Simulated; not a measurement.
Molecular dynamics, with input and output: C2H8ClFO4W (part 1 of 2)

C2H8ClFO4W, computed with RKS PBE-d3bj/def2-SVP.

The geometry comes from this level: PBE0-D4/def2-TZVP. Figures and captions count atoms from 1; the log counts them from 0 in places.

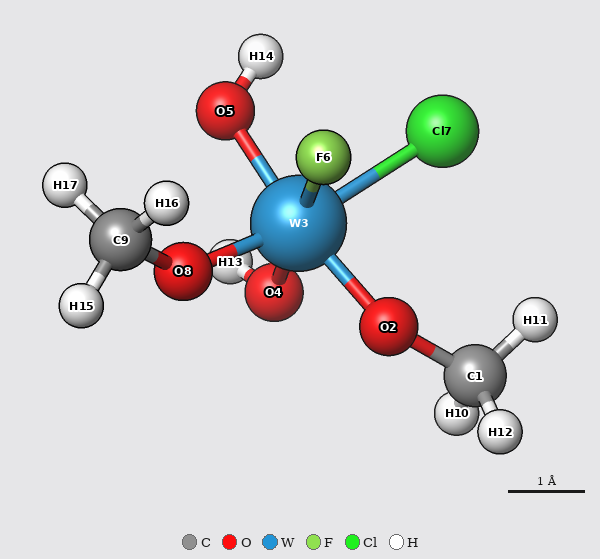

*The input geometry (ball-and-stick view, seen at a tilt; atoms are numbered from 1 in the order of the input). Sticks mark near contacts.*

Bond lengths as drawn: Cl–W 2.39 Å, C–H 1.09 Å, C–O 1.39 to 1.40 Å, F–W 1.90 Å, H–O 0.96 Å and O–W 1.84 to 1.90 Å.

### Input
```yaml
crystal:
  periodic: [false, false, false]
  atoms:
    - {symbol: C, position_ang: [-0.993735, -1.535918, 2.227487]}
    - {symbol: O, position_ang: [-0.806156, -0.630809, 1.182708]}
    - {symbol: W, position_ang: [0.446190, 0.062214, 0.032160]}
    - {symbol: O, position_ang: [0.709117, -1.740440, -0.509573]}
    - {symbol: O, position_ang: [2.017143, 0.522959, -0.926931]}
    - {symbol: F, position_ang: [0.143133, 1.851973, 0.580967]}
    - {symbol: Cl, position_ang: [1.944699, -0.050241, 1.885528]}
    - {symbol: O, position_ang: [-0.612149, 0.519840, -1.412579]}
    - {symbol: C, position_ang: [-0.939624, 1.697973, -2.097784]}
    - {symbol: H, position_ang: [-0.818819, -2.550257, 1.857881]}
    - {symbol: H, position_ang: [-0.283434, -1.313624, 3.028867]}
    - {symbol: H, position_ang: [-2.016842, -1.443748, 2.596177]}
    - {symbol: H, position_ang: [1.409671, -1.941848, -1.134950]}
    - {symbol: H, position_ang: [2.866544, 0.555313, -0.479789]}
    - {symbol: H, position_ang: [-1.893441, 1.553148, -2.608097]}
    - {symbol: H, position_ang: [-1.012459, 2.527505, -1.389291]}
    - {symbol: H, position_ang: [-0.159850, 1.915961, -2.832779]}
basis:
  gaussian: {orbitals: def2-SVP}
hamiltonian: {xc: {name: PBE}, dispersion: d3bj}
md: {timestep: 1 fs, n_steps: 50, ensemble: nvt_nose_hoover, temperature: 500, initial_velocities: maxwell_boltzmann, seed: 689}
```

Machine: 4 CPU threads, shared host.

Run as:
```bash
dft run in.yaml --threads 4 --pin off --events-out ev --progress --plain --max-ram 46080MiB --backend cuda --devices 0, --max-vram 37GiB
```

### Output
```
Functional definition: PBE
  name "PBE"
  cite "Perdew, Burke & Ernzerhof, Phys. Rev. Lett. 77, 3865 (1996) doi:10.1103/PhysRevLett.77.3865"
  parent pbe
  parameter kappa = 0.804
  parameter beta = 0.06672455060314922
  exchange = pbe_x(kappa = kappa, mu = beta*pi^2/3)
  correlation = pbe_c(beta = beta)
2002 factors; their error is unknown
mean field evaluation 1: about -27406.5999 eV, gradient 1.2e2 eV
mean field evaluation 2: about -27157.2564 eV, gradient 3.4e2 eV
mean field evaluation 4: about -27429.3416 eV, gradient 4.1e1 eV
mean field evaluation 8: about -27432.5091 eV, gradient 2.2e0 eV
mean field evaluation 16: about -27432.4323 eV, gradient 2.5e-2 eV
mean field -27432.43227015 eV, -1008.1232915575 hartree, gradient 3.8e-5 eV, S^2 0.000000; 0 other end points of the search recorded, 0 dependent functions left out
the calculation of the forces begins
reference -27432.43234147 eV, -1008.1232941785 hartree; 46, 46 occupied and 142, 142 virtual orbitals, 2002 factors
md step     0: t =     0.00 fs  T =   500.0 K  F+E_penalty+E_count = -27432.89946621 eV  E_kin = 0.969450 eV  conserved = -27431.93001622 eV  (37 SCF iters)
these checks for a lower state are left out or cut short: starts, cluster_reference, orbital_swaps, neighbouring_geometries, increment
2002 factors; their error is unknown
mean field evaluation 32: about -27432.3686 eV, gradient 1.8e-5 eV
mean field -27432.36858995 eV, -1008.1209513532 hartree, gradient 1.8e-5 eV, S^2 0.000000; 0 other end points of the search recorded, 0 dependent functions left out
the calculation of the forces begins
reference -27432.36866117 eV, -1008.1209539706 hartree; 46, 46 occupied and 142, 142 virtual orbitals, 2002 factors
md step     1: t =     1.00 fs  T =   469.7 K  F+E_penalty+E_count = -27432.83657595 eV  E_kin = 0.910755 eV  conserved = -27431.92582224 eV  (35 SCF iters, 13 dispersion substeps)
[... from here on the SCF iterations and repeated set-up lines of each step are left out, up to the last step ...]
md step     2: t =     2.00 fs  T =   431.5 K  F+E_penalty+E_count = -27432.75967649 eV  E_kin = 0.836686 eV  conserved = -27431.92300365 eV  (35 SCF iters, 13 dispersion substeps)
md step     3: t =     3.00 fs  T =   404.7 K  F+E_penalty+E_count = -27432.70946848 eV  E_kin = 0.784720 eV  conserved = -27431.92479451 eV  (35 SCF iters, 13 dispersion substeps)
md step     4: t =     4.00 fs  T =   380.8 K  F+E_penalty+E_count = -27432.66425472 eV  E_kin = 0.738344 eV  conserved = -27431.92601731 eV  (36 SCF iters, 13 dispersion substeps)
md step     5: t =     5.00 fs  T =   351.2 K  F+E_penalty+E_count = -27432.60532897 eV  E_kin = 0.680913 eV  conserved = -27431.92461178 eV  (35 SCF iters, 13 dispersion substeps)
md step     6: t =     6.00 fs  T =   322.9 K  F+E_penalty+E_count = -27432.54922805 eV  E_kin = 0.626145 eV  conserved = -27431.92340057 eV  (35 SCF iters, 13 dispersion substeps)
md step     7: t =     7.00 fs  T =   305.2 K  F+E_penalty+E_count = -27432.51417398 eV  E_kin = 0.591720 eV  conserved = -27431.92292716 eV  (35 SCF iters, 13 dispersion substeps)
md step     8: t =     8.00 fs  T =   304.0 K  F+E_penalty+E_count = -27432.51061716 eV  E_kin = 0.589371 eV  conserved = -27431.92191636 eV  (36 SCF iters, 13 dispersion substeps)
md step     9: t =     9.00 fs  T =   325.2 K  F+E_penalty+E_count = -27432.55245482 eV  E_kin = 0.630564 eV  conserved = -27431.92281257 eV  (35 SCF iters, 13 dispersion substeps)
md step    10: t =    10.00 fs  T =   359.1 K  F+E_penalty+E_count = -27432.62257067 eV  E_kin = 0.696246 eV  conserved = -27431.92756660 eV  (36 SCF iters, 13 dispersion substeps)
md step    11: t =    11.00 fs  T =   374.3 K  F+E_penalty+E_count = -27432.65389802 eV  E_kin = 0.725744 eV  conserved = -27431.92977951 eV  (35 SCF iters, 13 dispersion substeps)
md step    12: t =    12.00 fs  T =   358.0 K  F+E_penalty+E_count = -27432.61734835 eV  E_kin = 0.694070 eV  conserved = -27431.92532334 eV  (35 SCF iters, 13 dispersion substeps)
md step    13: t =    13.00 fs  T =   337.7 K  F+E_penalty+E_count = -27432.57416122 eV  E_kin = 0.654771 eV  conserved = -27431.92187313 eV  (35 SCF iters, 13 dispersion substeps)
md step    14: t =    14.00 fs  T =   335.6 K  F+E_penalty+E_count = -27432.57263060 eV  E_kin = 0.650756 eV  conserved = -27431.92482386 eV  (35 SCF iters, 13 dispersion substeps)
md step    15: t =    15.00 fs  T =   334.9 K  F+E_penalty+E_count = -27432.57382866 eV  E_kin = 0.649277 eV  conserved = -27431.92800806 eV  (35 SCF iters, 13 dispersion substeps)
md step    16: t =    16.00 fs  T =   313.1 K  F+E_penalty+E_count = -27432.53001553 eV  E_kin = 0.607080 eV  conserved = -27431.92692581 eV  (35 SCF iters, 13 dispersion substeps)
md step    17: t =    17.00 fs  T =   275.9 K  F+E_penalty+E_count = -27432.45379467 eV  E_kin = 0.534925 eV  conserved = -27431.92338813 eV  (36 SCF iters, 13 dispersion substeps)
md step    18: t =    18.00 fs  T =   248.4 K  F+E_penalty+E_count = -27432.39750561 eV  E_kin = 0.481665 eV  conserved = -27431.92087515 eV  (36 SCF iters, 13 dispersion substeps)
md step    19: t =    19.00 fs  T =   249.3 K  F+E_penalty+E_count = -27432.39935545 eV  E_kin = 0.483278 eV  conserved = -27431.92165153 eV  (37 SCF iters, 13 dispersion substeps)
md step    20: t =    20.00 fs  T =   272.7 K  F+E_penalty+E_count = -27432.44764692 eV  E_kin = 0.528734 eV  conserved = -27431.92510399 eV  (40 SCF iters, 13 dispersion substeps)
md step    21: t =    21.00 fs  T =   293.1 K  F+E_penalty+E_count = -27432.48985640 eV  E_kin = 0.568247 eV  conserved = -27431.92852173 eV  (36 SCF iters, 13 dispersion substeps)
md step    22: t =    22.00 fs  T =   287.9 K  F+E_penalty+E_count = -27432.47815312 eV  E_kin = 0.558158 eV  conserved = -27431.92769501 eV  (36 SCF iters, 13 dispersion substeps)
md step    23: t =    23.00 fs  T =   265.5 K  F+E_penalty+E_count = -27432.42900792 eV  E_kin = 0.514799 eV  conserved = -27431.92270720 eV  (37 SCF iters, 13 dispersion substeps)
md step    24: t =    24.00 fs  T =   258.0 K  F+E_penalty+E_count = -27432.41271673 eV  E_kin = 0.500209 eV  conserved = -27431.92181026 eV  (36 SCF iters, 13 dispersion substeps)
md step    25: t =    25.00 fs  T =   270.3 K  F+E_penalty+E_count = -27432.44074994 eV  E_kin = 0.524032 eV  conserved = -27431.92688361 eV  (37 SCF iters, 13 dispersion substeps)
md step    26: t =    26.00 fs  T =   271.3 K  F+E_penalty+E_count = -27432.44370503 eV  E_kin = 0.526108 eV  conserved = -27431.92869781 eV  (37 SCF iters, 13 dispersion substeps)
md step    27: t =    27.00 fs  T =   246.5 K  F+E_penalty+E_count = -27432.39156261 eV  E_kin = 0.477877 eV  conserved = -27431.92572794 eV  (36 SCF iters, 13 dispersion substeps)
md step    28: t =    28.00 fs  T =   212.6 K  F+E_penalty+E_count = -27432.32247242 eV  E_kin = 0.412236 eV  conserved = -27431.92316145 eV  (36 SCF iters, 13 dispersion substeps)
md step    29: t =    29.00 fs  T =   190.1 K  F+E_penalty+E_count = -27432.27655361 eV  E_kin = 0.368531 eV  conserved = -27431.92176893 eV  (37 SCF iters, 13 dispersion substeps)
md step    30: t =    30.00 fs  T =   190.9 K  F+E_penalty+E_count = -27432.27695672 eV  E_kin = 0.370203 eV  conserved = -27431.92132395 eV  (38 SCF iters, 13 dispersion substeps)
md step    31: t =    31.00 fs  T =   216.1 K  F+E_penalty+E_count = -27432.32751898 eV  E_kin = 0.418916 eV  conserved = -27431.92410576 eV  (37 SCF iters, 13 dispersion substeps)
md step    32: t =    32.00 fs  T =   243.8 K  F+E_penalty+E_count = -27432.38498474 eV  E_kin = 0.472618 eV  conserved = -27431.92897635 eV  (36 SCF iters, 13 dispersion substeps)
md step    33: t =    33.00 fs  T =   243.1 K  F+E_penalty+E_count = -27432.38248723 eV  E_kin = 0.471307 eV  conserved = -27431.92901346 eV  (37 SCF iters, 13 dispersion substeps)
md step    34: t =    34.00 fs  T =   218.0 K  F+E_penalty+E_count = -27432.32607585 eV  E_kin = 0.422699 eV  conserved = -27431.92241739 eV  (37 SCF iters, 13 dispersion substeps)
md step    35: t =    35.00 fs  T =   212.0 K  F+E_penalty+E_count = -27432.31050581 eV  E_kin = 0.411055 eV  conserved = -27431.91966793 eV  (36 SCF iters, 13 dispersion substeps)
md step    36: t =    36.00 fs  T =   242.2 K  F+E_penalty+E_count = -27432.37388426 eV  E_kin = 0.469640 eV  conserved = -27431.92575833 eV  (37 SCF iters, 13 dispersion substeps)
md step    37: t =    37.00 fs  T =   269.8 K  F+E_penalty+E_count = -27432.43056655 eV  E_kin = 0.523130 eV  conserved = -27431.93046869 eV  (35 SCF iters, 13 dispersion substeps)
md step    38: t =    38.00 fs  T =   259.8 K  F+E_penalty+E_count = -27432.40703987 eV  E_kin = 0.503798 eV  conserved = -27431.92789479 eV  (35 SCF iters, 13 dispersion substeps)
md step    39: t =    39.00 fs  T =   225.8 K  F+E_penalty+E_count = -27432.33405216 eV  E_kin = 0.437847 eV  conserved = -27431.92239482 eV  (37 SCF iters, 13 dispersion substeps)
md step    40: t =    40.00 fs  T =   206.7 K  F+E_penalty+E_count = -27432.29235870 eV  E_kin = 0.400737 eV  conserved = -27431.91922940 eV  (37 SCF iters, 13 dispersion substeps)
md step    41: t =    41.00 fs  T =   226.6 K  F+E_penalty+E_count = -27432.33091069 eV  E_kin = 0.439441 eV  conserved = -27431.92055205 eV  (35 SCF iters, 13 dispersion substeps)
md step    42: t =    42.00 fs  T =   275.6 K  F+E_penalty+E_count = -27432.42912152 eV  E_kin = 0.534266 eV  conserved = -27431.92570375 eV  (37 SCF iters, 13 dispersion substeps)
md step    43: t =    43.00 fs  T =   316.0 K  F+E_penalty+E_count = -27432.50996384 eV  E_kin = 0.612786 eV  conserved = -27431.93016424 eV  (35 SCF iters, 13 dispersion substeps)
md step    44: t =    44.00 fs  T =   319.7 K  F+E_penalty+E_count = -27432.51241342 eV  E_kin = 0.619808 eV  conserved = -27431.92794050 eV  (35 SCF iters, 13 dispersion substeps)
md step    45: t =    45.00 fs  T =   305.1 K  F+E_penalty+E_count = -27432.47471853 eV  E_kin = 0.591480 eV  conserved = -27431.92093279 eV  (36 SCF iters, 13 dispersion substeps)
md step    46: t =    46.00 fs  T =   317.8 K  F+E_penalty+E_count = -27432.49669362 eV  E_kin = 0.616217 eV  conserved = -27431.92057471 eV  (35 SCF iters, 13 dispersion substeps)
md step    47: t =    47.00 fs  T =   359.5 K  F+E_penalty+E_count = -27432.58228591 eV  E_kin = 0.697076 eV  conserved = -27431.92797635 eV  (35 SCF iters, 13 dispersion substeps)
md step    48: t =    48.00 fs  T =   382.6 K  F+E_penalty+E_count = -27432.62709603 eV  E_kin = 0.741895 eV  conserved = -27431.93094011 eV  (35 SCF iters, 13 dispersion substeps)
md step    49: t =    49.00 fs  T =   362.1 K  F+E_penalty+E_count = -27432.58061065 eV  E_kin = 0.702107 eV  conserved = -27431.92726657 eV  (35 SCF iters, 13 dispersion substeps)
these checks for a lower state are left out or cut short: starts, cluster_reference, orbital_swaps, neighbouring_geometries, increment
2002 factors; their error is unknown
mean field -27432.02697030 eV, -1008.1083970627 hartree, gradient 1.6e-5 eV, S^2 0.000000; 0 other end points of the search recorded, 0 dependent functions left out
the calculation of the forces begins
reference -27432.02704159 eV, -1008.1083996826 hartree; 46, 46 occupied and 142, 142 virtual orbitals, 2002 factors
2002 factors; their error is unknown
mean field evaluation 448: about -27432.0270 eV, gradient 1.1e-3 eV
mean field -27432.02697030 eV, -1008.1083970627 hartree, gradient 1.6e-5 eV, S^2 0.000000; 1 other end points of the search recorded, 0 dependent functions left out
the calculation of the forces begins
reference -27432.02704159 eV, -1008.1083996826 hartree; 46, 46 occupied and 142, 142 virtual orbitals, 2002 factors
md step    50: t =    50.00 fs  T =   318.8 K  F+E_penalty+E_count = -27432.48950090 eV  E_kin = 0.618189 eV  conserved = -27431.92288312 eV  (38 SCF iters, 13 dispersion substeps)
```

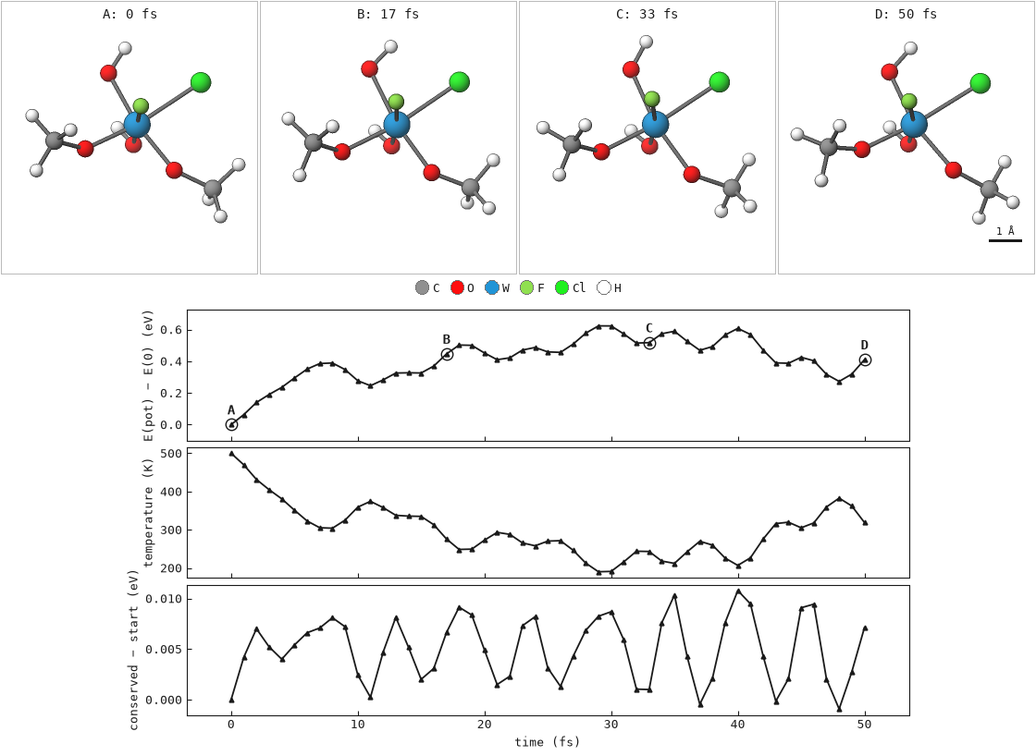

*Frames of the molecular dynamics (ball-and-stick, seen at a tilt) above the curves, on which the letters mark them.*

The trajectory kept here has 51 frames over 50 fs. The temperature starts at 500 K, ranges from 190 to 500 K and averages 265 K over the second half. The potential energy ends 0.410 eV above its first value. The conserved quantity stays within 0.012 eV. After an unweighted best fit of the last frame on the first, the root-mean-square displacement is 0.38 Å, and H11 has moved furthest (0.74 Å).

```
Total energy: -27432.48957219 eV, -1008.1253973687 hartree
Atom 0 at    -0.958694    -1.670953     2.167396 Å, force    -0.576147    -0.500285     0.505599 eV/Å
Atom 1 at    -0.820217    -0.616210     1.258077 Å, force    -0.357816     0.134986    -0.617470 eV/Å
Atom 2 at     0.435305     0.097025     0.046987 Å, force    -0.346633     0.359185     1.822641 eV/Å
Atom 3 at     0.706794    -1.663083    -0.568115 Å, force     0.526308    -0.987285    -0.604594 eV/Å
Atom 4 at     2.036340     0.577608    -0.781794 Å, force     1.856511     0.210185    -0.332547 eV/Å
Atom 5 at     0.228130     1.991080     0.348143 Å, force    -0.256947    -0.208878     0.575157 eV/Å
Atom 6 at     1.984709    -0.208092     1.939391 Å, force    -0.233422     0.256274    -0.065940 eV/Å
Atom 7 at    -0.593588     0.454509    -1.432674 Å, force    -0.768244    -0.349403    -1.159194 eV/Å
Atom 8 at    -1.047927     1.501886    -2.206659 Å, force    -1.620331     1.188618    -0.420768 eV/Å
Atom 9 at    -1.441417    -2.613256     1.665218 Å, force     0.788175     1.335184     0.574702 eV/Å
Atom 10 at     0.087441    -1.845407     2.516357 Å, force    -0.316762    -0.544684     0.282799 eV/Å
Atom 11 at    -1.609351    -1.352097     3.057646 Å, force     0.554164    -0.275470    -0.877085 eV/Å
Atom 12 at     1.387650    -1.808717    -1.265800 Å, force    -0.323670    -0.033823     0.342527 eV/Å
Atom 13 at     2.800542     0.679676    -0.154483 Å, force    -0.380389    -0.128881    -0.509725 eV/Å
Atom 14 at    -2.207140     1.482695    -2.332244 Å, force     1.409886    -0.258062     0.163811 eV/Å
Atom 15 at    -0.817961     2.444836    -1.658682 Å, force     0.046740     0.107589    -0.196192 eV/Å
Atom 16 at    -0.598548     1.550940    -3.238618 Å, force    -0.001422    -0.305251     0.516280 eV/Å
Dipole moment:    -0.267996    -0.264936    -0.498075 e Å
```

### Trajectory as extended XYZ (Å, eV, eV/Å), 13 of the 51 frames kept, from step=0 to step=50
```
17
Properties=species:S:1:pos:R:3:forces:R:3 step=0 time_fs=0.0 energy=-27432.89947 temperature=500.0
C    -0.9937   -1.5359    2.2275   -0.0463   0.2673  -0.2702
O    -0.8062   -0.6308    1.1827   -0.6722  -0.3066   0.5229
W     0.4462    0.0622    0.0322    0.4051   0.0993   0.2103
O     0.7091   -1.7404   -0.5096   -0.3686  -0.5910   0.2191
O     2.0171    0.5230   -0.9269   -0.0362   0.1307  -0.7101
F     0.1431    1.8520    0.5810   -0.1223   0.7561   0.1860
Cl    1.9447   -0.0502    1.8855    0.2580  -0.0475   0.3254
O    -0.6121    0.5198   -1.4126   -0.5048   0.0856  -0.6514
C    -0.9396    1.6980   -2.0978    0.0254  -0.3776   0.1322
H    -0.8188   -2.5503    1.8579    0.0912  -0.5655  -0.1671
H    -0.2834   -1.3136    3.0289    0.4149   0.1051   0.4419
H    -2.0168   -1.4437    2.5962   -0.5514   0.0111   0.2377
H     1.4097   -1.9418   -1.1349    0.5388  -0.2179  -0.4930
H     2.8665    0.5553   -0.4798    0.7057   0.0436   0.3467
H    -1.8934    1.5531   -2.6081   -0.5187  -0.0238  -0.3043
H    -1.0125    2.5275   -1.3893   -0.0301   0.4766   0.3806
H    -0.1598    1.9160   -2.8328    0.4116   0.1546  -0.4067
```

The run behind this (17 atoms in its input) took 46 s (wall time) on one NVIDIA H100 GPU, with 4 threads of AMD EPYC 7R13. The machine and GPU were shared, so the time is rough. The program was a development build.
